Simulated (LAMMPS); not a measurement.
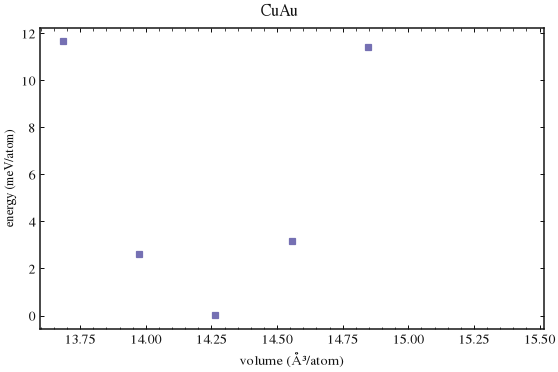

The figure shows the energy against volume for CuAu, space group P4/mmm (No. 123).

Cell as given: a = 2.811 Å, b = 2.811 Å, c = 3.685 Å, α = 90.00°, β = 90.00°, γ = 90.00°; 2 atoms.

How it was computed, with LAMMPS 22 Jul 2025 update 4: interatomic potential or force field; energies at scaled volumes of the given cell, shape and fractions fixed unless a setting frees them, counted from the fit's minimum, third-order Birch-Murnaghan fit. All runs: no spin-orbit coupling.

method MEAM; potentials library.meam.

The points at volume 15.14 Å³/atom and 15.43 Å³/atom are left out of the plot. What values does the calculation give there?

| volume (Å³/atom) | energy (meV/atom) |
| --- | --- |
| 15.14 | 24.16 |
| 15.43 | 40.91 |

Note: cross terms by mixing rule; shape and atomic fractions are frozen while scaling, which makes layered, chain and framework solids too stiff.

Timing: a run of the LAMMPS calculation behind this took 0.17 s on one thread of Intel Xeon Platinum 8488C (Sapphire Rapids). The command was `lmp -in in.lammps -log none -nocite`. The host was shared, so the time is rough.
